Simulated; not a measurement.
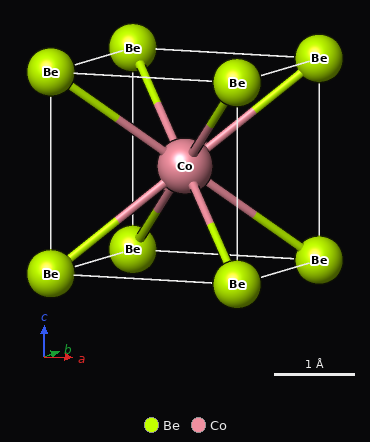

The input geometry (ball-and-stick view of the cell of the calculation, seen slightly off an axis). An atom can appear more than once, as a periodic image.

**Single-point calculation of BeCo**

System: BeCo (Pm-3m, 2 atoms in the cell).
Method: DFT LDA, scalar-relativistic, plane waves, PAW, spin-polarised.

The structure derives from an entry of the Crystallography Open Database. It belongs to a series of runs on one base structure; here: volume × 1.02, shape and atoms relaxed.

## The input
```yaml
crystal:
  lattice:
    - [2.5545362582, 0.0, 0.0]
    - [0.0, 2.5545362582, 0.0]
    - [0.0, 0.0, 2.5545362582]
  atoms:
    - { symbol: Be, position: [0.0, 0.0, 0.0] }
    - { symbol: Co, position: [0.5, 0.5, 0.5], spin: 0.24 }
basis:
  ecutwfc: 420
kpoints:
  mp_grid: { grid: [16, 16, 16] }
hamiltonian:
  xc: lda
scf:
  occupations: { method: gaussian, width: 0.2 }
output:
  forces: true
  stress: true
  eigenvalues: true
  populations: true
  write_density: true
  write_potential: true
  elf: true
  volumetric_format: npy
magnetization:
  spin_polarized: true
```

Launch command:
```bash
dft run input.yaml --threads 1 --pin off --max-ram 3072MiB --backend cpu --events-out ev --progress --plain --runs-dir out
```

## The program's output
```
Engine: dft, aarch64-unknown-linux-gnu
Pseudopotentials: kind: paw
Pseudopotential: Be, paw, valence charge 2, recommended cutoff 420 eV (normal), Be.paw
Pseudopotential: Co, paw, valence charge 17, recommended cutoff 420 eV (normal), Co.paw
Functional definition: SPW92
  exchange = slater_x
  correlation = pw_c
Crystal: 2 atoms, lattice volume = 16.670 Å³
Basis set: ecut = 420 eV, 341 PW (Γ)
Bands: 14, of which v1, the nominal top of the filled ones, is band 10 counted from 1 (9 counted from 0)
Symmetry: 48 space group operations
Space group: Pm-3m (ITA 221), of the structure as read, at distance tolerance 2.6e-5 Å
Magnetic group: BNS 221.92 (UNI 1594), of the structure as read, at distance tolerance 2.6e-5 Å
k-points: 165 of 4096
Non-local potential: Be, projectors of the file, l = 0: 2, l = 1: 2, l = 2: 1
Non-local potential: Co, projectors of the file, l = 0: 3, l = 1: 2, l = 2: 3, l = 3: 1
PAW form: soft (Blöchl's): semilocal exchange-correlation on the pseudo side does not see the compensation charge
PAW frozen core: Be, regenerated for the run's functional, and the local potential with it (the file was generated under x = pbe(κ = 0.804, μ = 0.2195149727645171), c = pbe(β = 0.06672455060314922))
PAW frozen core: Co, regenerated for the run's functional, and the local potential with it (the file was generated under x = pbe(κ = 0.804, μ = 0.2195149727645171), c = pbe(β = 0.06672455060314922))
PAW one-centre angular grid: Be, 110 points (default); XC on 64 Gauss nodes
PAW one-centre angular grid: Co, 590 points (default); XC on 64 Gauss nodes
Initial density: superposition of atomic densities (chi_scale 0.1, normalization cell)
Starting moments: Σ|m| = 0.24 μB on 1 of 2 sites
Initial wavefunctions: pseudopotential atomic-orbital guess
Functional: x = slater, c = lda
SCF iter   1: F=—  HF=-5152.018339 eV  |F-HF|=—  |Δ(HF+E_count)|=         —  Δρ=1.08e-1 (↑1.04e-1 ↓1.08e-1)  dr2=4.84e0  dr2_m=1.71e-3  M=0.229 μB ∫|m|=0.247 μB  β_m=0.30  ethr=3.10e-3  ⟨swp⟩=4.5  Hψ=22642  notcnv=0
Mixer restart at iter 1: flushing history
preconditioner: auto → none  [metal: Δε(μ)=0.006 eV  Ē_g=9.887 eV  σ=0.200 eV  W_gap=0.02  n_scr=6 (ndim 8)  ℏωp=30.2 eV  f_vac=0.000  D(μ)=2.09/eV (n_scr^D=26)  sad-step TF]
SCF iter   2: F=—  HF=-5150.352602 eV  |F-HF|=—  |Δ(HF+E_count)|=    1.67e0  Δρ=4.21e-2 (↑3.44e-2 ↓4.21e-2)  dr2=8.95e-2  dr2_m=1.96e-1  M=0.484 μB ∫|m|=0.523 μB  β_m=0.31  ethr=3.10e-3  ⟨swp⟩=2.1  Hψ=11840  notcnv=0  defer=36
SCF iter   3: F=—  HF=-5150.684984 eV  |F-HF|=—  |Δ(HF+E_count)|=   3.32e-1  Δρ=3.94e-2 (↑3.94e-2 ↓7.71e-3)  dr2=1.01e-1  dr2_m=6.55e-2  M=0.447 μB ∫|m|=0.488 μB  β_m=0.42  ethr=4.71e-4  ⟨swp⟩=2.7  Hψ=8330  notcnv=0  defer=37
SCF iter   4: F=—  HF=-5151.336858 eV  |F-HF|=—  |Δ(HF+E_count)|=   6.52e-1  Δρ=2.08e-2 (↑2.08e-2 ↓9.18e-3)  dr2=1.10e-1  dr2_m=5.47e-3  M=0.384 μB ∫|m|=0.425 μB  β_m=0.71  ethr=4.71e-4  ⟨swp⟩=2.9  Hψ=9177  notcnv=0  defer=33
SCF iter   5: F=—  HF=-5151.718486 eV  |F-HF|=—  |Δ(HF+E_count)|=   3.82e-1  Δρ=1.73e-2 (↑8.28e-3 ↓1.73e-2)  dr2=7.56e-2  dr2_m=3.45e-3  M=0.312 μB ∫|m|=0.353 μB  β_m=0.68  ethr=4.71e-4  ⟨swp⟩=2.4  Hψ=10041  notcnv=0  defer=36
SCF iter   6: F=—  HF=-5151.737359 eV  |F-HF|=—  |Δ(HF+E_count)|=   1.89e-2  Δρ=4.74e-3 (↑3.29e-3 ↓4.74e-3)  dr2=6.00e-4  dr2_m=2.41e-3  M=0.289 μB ∫|m|=0.327 μB  β_m=0.84  ethr=3.98e-4  ⟨swp⟩=2.1  Hψ=7442  notcnv=0  defer=25
SCF iter   7: F=—  HF=-5151.740646 eV  |F-HF|=—  |Δ(HF+E_count)|=   3.29e-3  Δρ=3.76e-3 (↑3.06e-3 ↓3.76e-3)  dr2=7.50e-5  dr2_m=1.78e-3  M=0.272 μB ∫|m|=0.308 μB  β_m=0.78  ethr=3.16e-6  ⟨swp⟩=2.1  Hψ=9052  notcnv=0  defer=23
SCF iter   8: F=—  HF=-5151.740633 eV  |F-HF|=—  |Δ(HF+E_count)|=   1.23e-5  Δρ=3.27e-3 (↑2.22e-3 ↓3.27e-3)  dr2=1.25e-4  dr2_m=1.15e-3  M=0.268 μB ∫|m|=0.303 μB  β_m=0.64  ethr=3.95e-7  ⟨swp⟩=1.0  Hψ=4631  notcnv=0  defer=22
SCF iter   9: F=—  HF=-5151.740552 eV  |F-HF|=—  |Δ(HF+E_count)|=   8.12e-5  Δρ=8.55e-4 (↑8.55e-4 ↓4.16e-4)  dr2=2.11e-5  dr2_m=6.13e-5  M=0.255 μB ∫|m|=0.288 μB  β_m=0.84  ethr=3.95e-7  ⟨swp⟩=1.5  Hψ=6059  notcnv=0  defer=22
SCF iter  10: F=—  HF=-5151.740546 eV  |F-HF|=—  |Δ(HF+E_count)|=   6.30e-6  Δρ=6.53e-5 (↑6.53e-5 ↓5.82e-5)  dr2=2.37e-8  dr2_m=5.77e-7  M=0.250 μB ∫|m|=0.282 μB  β_m=0.92  ethr=1.11e-7  ⟨swp⟩=1.6  Hψ=5382  notcnv=0  defer=22
SCF iter  11: F=—  HF=-5151.740546 eV  |F-HF|=—  |Δ(HF+E_count)|=   1.27e-7  Δρ=2.09e-5 (↑2.09e-5 ↓1.98e-5)  dr2=1.86e-7  dr2_m=2.72e-10  M=0.250 μB ∫|m|=0.281 μB  β_m=0.93  ethr=1.25e-10  ⟨swp⟩=2.0  Hψ=7798  notcnv=0  defer=22
SCF iter  12: F=—  HF=-5151.740546 eV  |F-HF|=—  |Δ(HF+E_count)|=   7.77e-9  Δρ=4.03e-6 (↑4.03e-6 ↓7.49e-7)  dr2=1.63e-9  dr2_m=7.81e-10  M=0.250 μB ∫|m|=0.281 μB  β_m=0.88  ethr=1.25e-10  ⟨swp⟩=2.0  Hψ=7808  notcnv=0  defer=22
SCF iter  13: F=-5151.740546 eV  HF=-5151.740546 eV  |F-HF|=1.46e-11  |Δ(HF+E_count)|=  2.56e-10  Δρ=5.19e-7 (↑5.19e-7 ↓1.38e-7)  dr2=1.94e-11  dr2_m=1.49e-11  M=0.250 μB ∫|m|=0.281 μB  ethr=8.58e-12  ⟨swp⟩=4.6  Hψ=20486  notcnv=0
SCF 1 converged in 13 iterations: F = -5151.740546 eV  dr2 = 1.94e-11
  greatest PAW one-centre occupation: 1.001 electrons in one spin orbital (limit 2), on the Co atom at site 1 (counted from 0), in its partial waves of l = 1
```

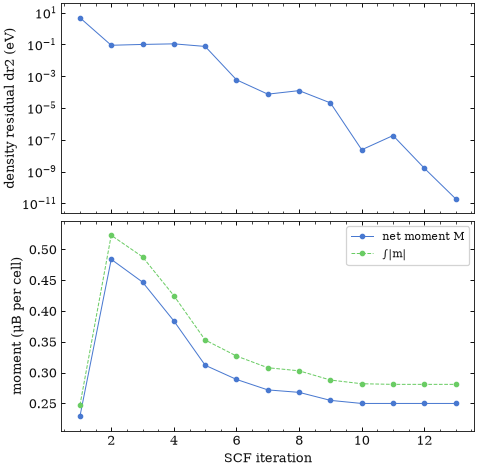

Convergence of the self-consistent field: density residual dr2 and magnetic moment against the SCF iteration. The residual comes down, with one marked jump up, by a factor of about 8, at step 11. The net moment starts and ends at 0.2 μB per cell.

```
SCF converged after 13 iterations
Magnetization: 0.2497 μB (9.6248 up, 9.3752 down)
Absolute magnetization: 0.2812 μB (∫|ρ↑−ρ↓|, with the PAW one-centre terms)
Spin contamination: 0.0015 ħ² per cell (⟨S²⟩ above its minimum at these occupations)
Per-site moments (μB) at R_I (Å): [(-0.009862543671300522, 0.9125709839769782), (0.2587910520062009, 0.9125709839769782)]
Free energy (F): -5151.740546 eV
Harris-Foulkes:  -5151.740546 eV  (|F-HF|=1.46e-11)
Internal energy: -5151.701586 eV  (E = F + TS)
E sigma→0 (E₀):  -5151.721066 eV
Entropy (-TS):   -0.038960 eV (-19.480 meV/atom)
Fermi energy:    15.133971 eV
--- Per-component energies (eV) ---
  E_band       = -271.350968
  E_kinetic    = 480.733353
  E_local      = -3329.931826  (includes V_loc(G=0)·N_el)
  E_nonlocal   = 464.502726
  E_hartree    = 1417.179612
  E_xc         = -179.242520
  E_vxc        = -228.067565  (∫ρ·V_xc dr)
  E_paw        = -1508.643418  (= ΣΔE_a)
  E_vpaw       = -492.946609  (= ΣTr[D̂ρ^β])
  E_aug_tail   = 0.000063  (compensation charges beyond the density's cutoff)
  E_ewald      = -2496.748114
  E_core_change = 0.448538  (= ΣΔE_core)
  E_smearing   = -0.038960  (= −TS)
  E_closure    = 0.000000  (closes the sum)
  Σ components = -5151.740546   (vs F -5151.740546, Δ=0.00e0)
--- Forces (eV/Å), atoms counted from 1 ---
  atom   1  Be    -0.00000000     0.00000000    -0.00000000
  atom   2  Co     0.00000000     0.00000000    -0.00000000
  max |Σ_I F_I| component: 8.48e-30 eV/Å
--- Stress (GPa, compression-positive) ---
       -4.354439       0.000000       0.000000
        0.000000      -4.354439       0.000000
       -0.000000       0.000000      -4.354439
  P = ⅓ Tr σ = -4.3544 GPa (-43.544 kbar)
--- Band table (eV; the first three rows and the last of 330) ---
  k-point 0 ↑: bands = ["-78.7013", "-42.3312", "-42.3312", "-42.3312", "5.3689", "12.1606", "12.1606", "15.0170", "15.0170", "15.0170", "22.9948", "22.9948", "22.9948", "30.9431"]
  k-point 1 ↑: bands = ["-78.7007", "-42.3367", "-42.3307", "-42.3307", "5.4509", "12.1722", "12.1794", "14.9548", "14.9548", "15.0210", "22.5444", "23.1351", "23.1351", "30.9444"]
  k-point 2 ↑: bands = ["-78.6992", "-42.3524", "-42.3294", "-42.3294", "5.6936", "12.1986", "12.2333", "14.7852", "14.7852", "15.0327", "21.4724", "23.5386", "23.5386", "30.9483"]
  k-point 164 ↓: bands = ["-78.3611", "-42.1550", "-42.1550", "-42.1550", "11.0992", "11.0992", "11.0992", "16.0086", "16.0086", "22.1039", "22.1039", "22.1039", "22.8792", "22.8792"]
--- Löwdin populations: 2 sites ---
  site symbol       q [e]    m [muB]
     0     Be      1.0092    -0.0021
     1     Co     17.2543     0.2646
  spilling = 0.038763 (of n_electrons = 19.000000)
```

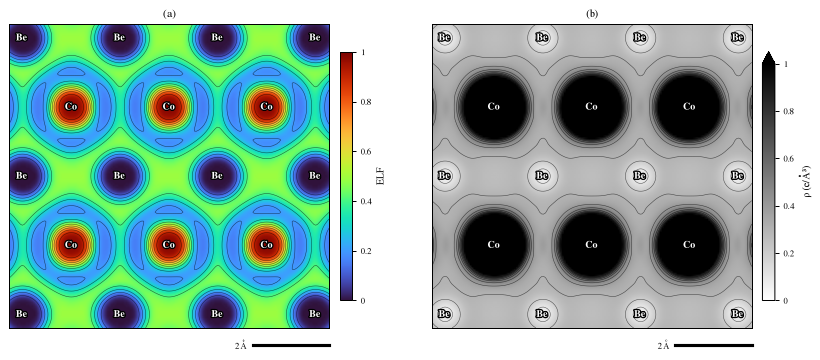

(a) ELF; (b) valence electron density on the (110) plane of the conventional cell. Atoms in the plane: Be and Co. Be–Co (2.21 Å): ρ is about 0.4 e/Å³ halfway; the ELF is about 0.30 at the midpoint (no shared electron pair). Away from the nuclei the density in this plane falls to 0.26 e/Å³ at its lowest. The strong features right at Co lie inside the PAW spheres (semicore, d or f shells) and say nothing about bonding. Core electrons are frozen (PAW), so the fields are smoothed inside the atomic spheres.

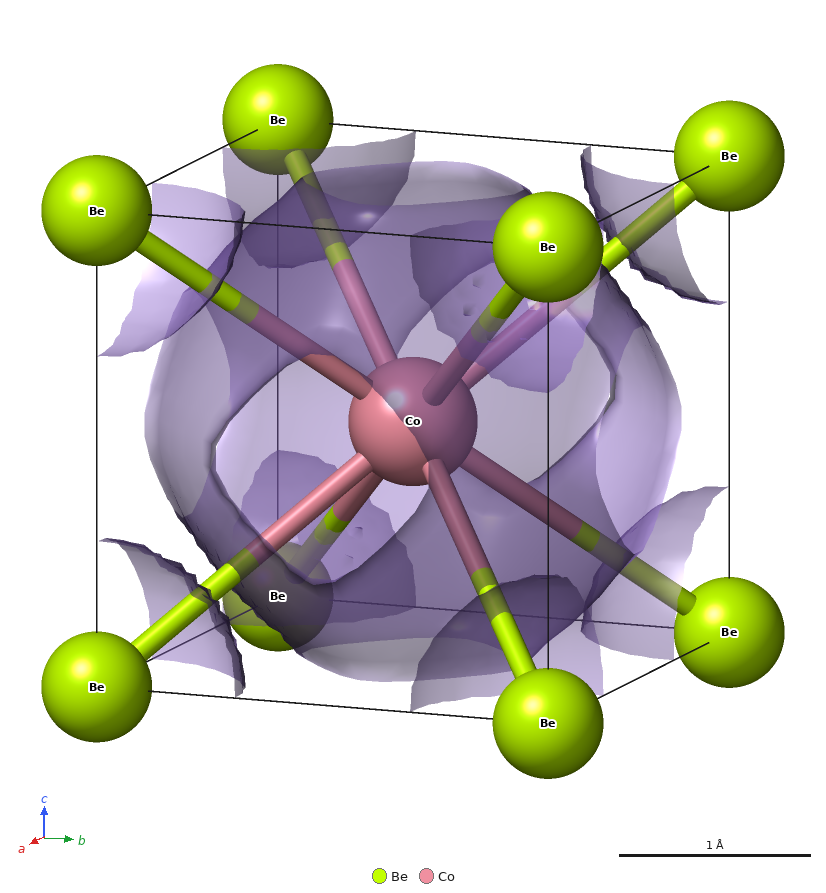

Isosurface of the electron localisation function at 0.4 (purple), seen slightly off an axis. Core shells and regions of very low density are left out. Sticks mark near contacts. The outline is the cell set on symmetry axes. Values along the shortest contacts: Be–Co (2.21 Å): the ELF is about 0.30 at the midpoint; no shared electron pair.

## Summary

| quantity | value |
| --- | --- |
| outcome | converged |
| space group (tolerance 0.01 Å) | Pm-3m (221) |
| electrons treated | 19 |
| free energy | −5151.7405 eV |
| Fermi energy | 15.134 eV |
| gap on the k-point mesh | none (metallic) |
| net moment of the cell | 0.25 μB |
| integrated absolute moment | 0.28 μB |
| pressure | −4.35 GPa |
| largest force (length of the vector) | under 0.001 eV/Å |
| hardware | 1 thread of Arm Neoverse V1, 24 GiB of memory available, shared host |
| wall time | 11 s |
| peak memory | 0.35 GiB |

## Notes

Results for this metal are sensitive to the k-point mesh.
